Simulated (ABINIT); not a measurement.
# GaP (F-43m): G0W0 in ABINIT against the wavefunction cutoff in GW, part 2 of 2

How does the gap of GaP (F-43m) converge in the wavefunction cutoff in GW?

ABINIT 10.8.3; PBE and many-body steps on it, plane waves. Known limits of the many-body steps: not at the basis limit; exchange with frozen shells missing; no spin-orbit coupling; coarse k mesh.

So far. Step 2 (Screening, 4×4×4 mesh, 74 bands, screening to 163.3 eV): Local fields lower ε∞ by 8 %. On a Γ-centred mesh this coarse the value itself is usually too large, while a short band sum pulls it down. Step 5 (18 Ha): The gap on the mesh goes from 1.65 eV to 2.09 eV, a correction of +0.44 eV.

### Step 6. Screening, 4×4×4 mesh, 74 bands, screening to 163.3 eV

This step: RPA screening on PBE, plane waves, norm-conserving pseudopotentials.

run.abi

```
acell 3*1.0 Angstrom
rprim 
  0.000000000000 2.725250000000 2.725250000000
  2.725250000000 0.000000000000 2.725250000000
  2.725250000000 2.725250000000 0.000000000000
ntypat 2
znucl 31 15
natom 2
typat 1 2
xred 
  0.000000000000 0.000000000000 0.000000000000
  0.250000000000 0.250000000000 0.250000000000
pp_dirpath "pseudos"
pseudos "Ga.upf, P.upf"
ecut 36
ngkpt 4 4 4
nshiftk 1
shiftk 0 0 0
kptopt 1
chksymbreak 0
istwfk *1
occopt 1
irdwfk 1
optdriver 3
nband 74
ecuteps 6
inclvkb 2
awtr 1
symchi 1
ecutwfn 27
indata_prefix "in"
outdata_prefix "out"
tmpdata_prefix "tmp"
```

Command:

```
> OMP_NUM_THREADS=1 mpirun -n 8 abinit run.abi > log
```

What it wrote:

```text
.Version 10.8.3 of ABINIT. v10.8.2 released Aug 2026.

 Symmetries : space group F-4 3 m (#216); Bravais cF (face-center cubic)
[... echo of the input left out ...]
== DATASET  1 ==================================================================
-   mpi_nproc: 8, omp_nthreads: 1 (-1 if OMP is not activated)

--- !DatasetInfo
iteration_state: {dtset: 1, }
dimensions: {natom: 2, nkpt: 8, mband: 74, nsppol: 1, nspinor: 1, nspden: 1, mpw: 1850, }
cutoff_energies: {ecut:  27.0, pawecutdg:  -1.0, }
[...]
--------------------------------------------------------------------------------
[... chi0 elements left out ...]
 For q-point:  0.000010 0.000020 0.000030
  dielectric constant =  18.0606
  dielectric constant without local fields =  19.6148

  Average fulfillment of the sum rule on Im[epsilon] for q-point    1 :     55.76  [%]
[... wings left out ...]
  q-point number  2        q = ( 0.250000, 0.000000, 0.000000) [r.l.u.]
--------------------------------------------------------------------------------
[... chi0 elements left out ...]
  Average fulfillment of the sum rule on Im[epsilon] for q-point    2 :     68.51  [%]

 [... 6 further q-points ...]
```

Wall time 5.3 s (8 MPI ranks of Intel Xeon Platinum 8488C (Sapphire Rapids), shared host); peak memory 0.9 GiB; 41 s of CPU time.

Numbers from this step:

```
ε∞ with local fields, on this mesh, along the program's q direction : 18.06
the same without local fields                                       : 19.61
plasma frequency                                                    : 24.76 eV
plane waves in the screening matrix                                 : 181
```

### Step 7. 27 Ha

This step: G0W0 on PBE, plane waves, norm-conserving pseudopotentials.

run.abi, as its differences from that of step 6:

```diff
@@ -23,8 +23,17 @@
 irdwfk 1
-optdriver 3
+optdriver 4
 nband 74
+gwcalctyp 0
+ecutsigx 27
+symsigma 1
+nkptgw 2
+kptgw 
+  0.0000000000 0.0000000000 0.0000000000
+  0.5000000000 0.5000000000 0.0000000000
+bdgw 
+  7 13
+  8 11
 ecuteps 6
-inclvkb 2
-awtr 1
-symchi 1
+irdscr 1
+ppmodel 1
 ecutwfn 27
```

What it wrote:

```text
.Version 10.8.3 of ABINIT. v10.8.2 released Aug 2026.

 Symmetries : space group F-4 3 m (#216); Bravais cF (face-center cubic)
[... echo of the input left out ...]
== DATASET  1 ==================================================================
-   mpi_nproc: 8, omp_nthreads: 1 (-1 if OMP is not activated)

--- !DatasetInfo
iteration_state: {dtset: 1, }
dimensions: {natom: 2, nkpt: 8, mband: 74, nsppol: 1, nspinor: 1, nspden: 1, mpw: 1850, }
cutoff_energies: {ecut:  27.0, pawecutdg:  -1.0, }
[...]
Band     E0 <VxcDFT>   SigX SigC(E0)      Z dSigC/dE  Sig(E)    E-E0       E
[...]
10   6.010  -9.355  -5.489  -3.784   0.807  -0.239  -9.289   0.066   6.076
       11   6.179 -10.512  -6.379  -3.876   0.799  -0.251 -10.307   0.205   6.385

== END DATASET(S) ==============================================================
================================================================================

 -outvars: echo values of variables after computation  --------
           etotal      0.0000000000E+00
            nband          74
             nkpt           8
          spgroup         216
 [... the other variables as echoed above ...]

 Calculation completed.
```

Elapsed: 3.8 s, on 8 MPI ranks; peak memory 0.92 GiB; 28 s of CPU time.

This step gave:

| Item | Value |
| --- | --- |
| G0W0 gap on the points computed | 2.079 eV |
| starting gap on the mesh | 1.653 eV |
| k of the valence top | 0, 0, 0 |
| k of the conduction bottom | 0.5, 0.5, 0 |
| least direct G0W0 gap on the computed points | 2.328 eV |

Against the run before, the gap moves by −0.013 eV.

### Step 8. Screening, 4×4×4 mesh, 74 bands, screening to 163.3 eV

This step: RPA screening on PBE, plane waves, norm-conserving pseudopotentials.

run.abi, as its differences from that of step 7:

```diff
@@ -23,18 +23,8 @@
 irdwfk 1
-optdriver 4
+optdriver 3
 nband 74
-gwcalctyp 0
-ecutsigx 27
-symsigma 1
-nkptgw 2
-kptgw 
-  0.0000000000 0.0000000000 0.0000000000
-  0.5000000000 0.5000000000 0.0000000000
-bdgw 
-  7 13
-  8 11
 ecuteps 6
-irdscr 1
-ppmodel 1
-ecutwfn 27
+inclvkb 2
+awtr 1
+symchi 1
 indata_prefix "in"
```

What it wrote:

```text
.Version 10.8.3 of ABINIT. v10.8.2 released Aug 2026.

 Symmetries : space group F-4 3 m (#216); Bravais cF (face-center cubic)
[... echo of the input left out ...]
== DATASET  1 ==================================================================
-   mpi_nproc: 8, omp_nthreads: 1 (-1 if OMP is not activated)

--- !DatasetInfo
iteration_state: {dtset: 1, }
dimensions: {natom: 2, nkpt: 8, mband: 74, nsppol: 1, nspinor: 1, nspden: 1, mpw: 2832, }
cutoff_energies: {ecut:  36.0, pawecutdg:  -1.0, }
[...]
--------------------------------------------------------------------------------
[... chi0 elements left out ...]
 For q-point:  0.000010 0.000020 0.000030
  dielectric constant =  18.0537
  dielectric constant without local fields =  19.6074

  Average fulfillment of the sum rule on Im[epsilon] for q-point    1 :     55.80  [%]
[... wings left out ...]
  q-point number  2        q = ( 0.250000, 0.000000, 0.000000) [r.l.u.]
--------------------------------------------------------------------------------
[... chi0 elements left out ...]
  Average fulfillment of the sum rule on Im[epsilon] for q-point    2 :     68.54  [%]

 [... 6 further q-points ...]
```

The job ended after 7.7 s (8 MPI ranks; peak memory 1 GiB; 60 s of CPU time).

Numbers from this step:

* ε∞ with local fields, on this mesh, along the program's q direction: 18.05
* the same without local fields: 19.61
* plasma frequency: 24.76 eV
* plane waves in the screening matrix: 181

### Step 9. 36 Ha

This step: G0W0 on PBE, plane waves, norm-conserving pseudopotentials.

run.abi, as its differences from that of step 8:

```diff
@@ -23,8 +23,17 @@
 irdwfk 1
-optdriver 3
+optdriver 4
 nband 74
+gwcalctyp 0
+ecutsigx 36
+symsigma 1
+nkptgw 2
+kptgw 
+  0.0000000000 0.0000000000 0.0000000000
+  0.5000000000 0.5000000000 0.0000000000
+bdgw 
+  7 13
+  8 11
 ecuteps 6
-inclvkb 2
-awtr 1
-symchi 1
+irdscr 1
+ppmodel 1
 indata_prefix "in"
```

What it wrote:

```text
.Version 10.8.3 of ABINIT. v10.8.2 released Aug 2026.

 Symmetries : space group F-4 3 m (#216); Bravais cF (face-center cubic)
[... echo of the input left out ...]
== DATASET  1 ==================================================================
-   mpi_nproc: 8, omp_nthreads: 1 (-1 if OMP is not activated)

--- !DatasetInfo
iteration_state: {dtset: 1, }
dimensions: {natom: 2, nkpt: 8, mband: 74, nsppol: 1, nspinor: 1, nspden: 1, mpw: 2832, }
cutoff_energies: {ecut:  36.0, pawecutdg:  -1.0, }
[...]
Band     E0 <VxcDFT>   SigX SigC(E0)      Z dSigC/dE  Sig(E)    E-E0       E
[...]
10   6.010  -9.355  -5.501  -3.784   0.807  -0.240  -9.298   0.057   6.066
       11   6.179 -10.511  -6.390  -3.876   0.799  -0.251 -10.315   0.196   6.375

== END DATASET(S) ==============================================================
================================================================================

 -outvars: echo values of variables after computation  --------
           etotal      0.0000000000E+00
            nband          74
             nkpt           8
          spgroup         216
 [... the other variables as echoed above ...]

 Calculation completed.
```

It took 4 s on 8 MPI ranks; peak memory 1.1 GiB; 31 s of CPU time.

Numbers from this step:

| Property | Result |
| --- | --- |
| G0W0 gap on the points computed | 2.082 eV |
| starting gap on the mesh | 1.653 eV |
| k of the valence top | 0, 0, 0 |
| k of the conduction bottom | 0.5, 0.5, 0 |
| least direct G0W0 gap on the computed points | 2.338 eV |

Against the run before, the gap moves by +0.003 eV.

### Step 10. Side by side

Times are wall times on 8 MPI ranks of Intel Xeon Platinum 8488C (Sapphire Rapids), shared host, good to a factor of about two. A run's time includes the screening step that it read.

```tsv
run	mesh	bands	screening cutoff (eV)	DFT gap (eV)	gap on the mesh (eV)	direct (eV)	ε∞ used	time
10.8 Ha	4×4×4	74	163.3	1.653	2.166	2.482	18.20	7.1 s
18 Ha	4×4×4	74	163.3	1.653	2.092	2.328	18.17	9.8 s
27 Ha	4×4×4	74	163.3	1.653	2.079	2.328	18.06	9.1 s
36 Ha	4×4×4	74	163.3	1.653	2.082	2.338	18.05	12 s
```

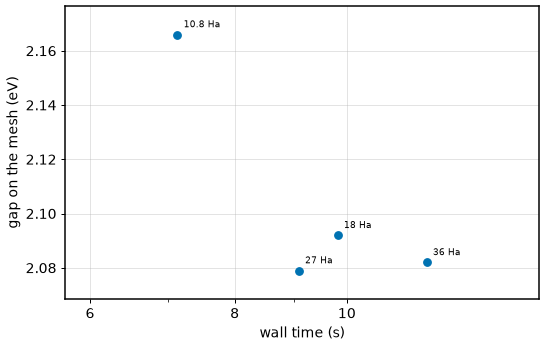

Result against wall time.

### Step 11. Results

| Item | Value |
| --- | --- |
| 10.8 Ha | 2.166 eV |
| 18 Ha | 2.092 eV |
| 27 Ha | 2.079 eV |
| 36 Ha | 2.082 eV |
| known limits | not at the basis limit; exchange with frozen shells missing; no spin-orbit coupling; coarse k mesh |

In words: The setting moved: wavefunction cutoff in GW. From 10.8 Ha to 36 Ha the gap moves by −0.08 eV. It holds to 0.03 eV from 18 Ha on. Bands and screening cutoff are coupled, so a series along one setting does not show full convergence. The exchange cutoff follows the wavefunction cutoff here. Bands and cutoff are finite, so the gap is not at the basis limit. The miss can reach some tenths of an eV and take either sign; the mesh is an error of its own. In the G0W0 runs levels were corrected at 2 k points alone, so a gap called «on the mesh» is the least over those, and an edge elsewhere would be missed. The 4×4×4 mesh is coarse for this cell, which bears on the long-range parts of exchange and screening. The norm-conserving file of at least one element keeps a d shell over frozen s and p shells of the same row. Exchange with those shells is missing from the self-energy, an error of 0.3 to 0.9 eV in cases checked, whose sign depends on which edge lies on those atoms. The many-body steps are scalar-relativistic: spin-orbit coupling is not in them.

[Paths, hosts, dates, memory and timing lines, banners, echoed tables and standing remarks are left out of the program output.]

[Logs are printed without paths, hosts, clocks, repeated set-up lines and the standing remarks that a program may print on its own settings, such as how far it seeks lower states.]

[Runs of the session that timed out or met a known fault of the program may be left out.]

[Hosts, paths, dates, database ids (printed as entryN), source tags and the programs' standing remarks are cut or masked in the printed files.]

[G0W0 gaps are taken among the corrected bands and points alone; a level outside them can change the order at an edge.]

[Where the unnamed code stands beside ABINIT at settings called matched, ABINIT's density can come from a denser mesh and the files from another edition; pairs whose starting gaps differed by over 0.03 eV were left out, so agreement reads better than it is.]
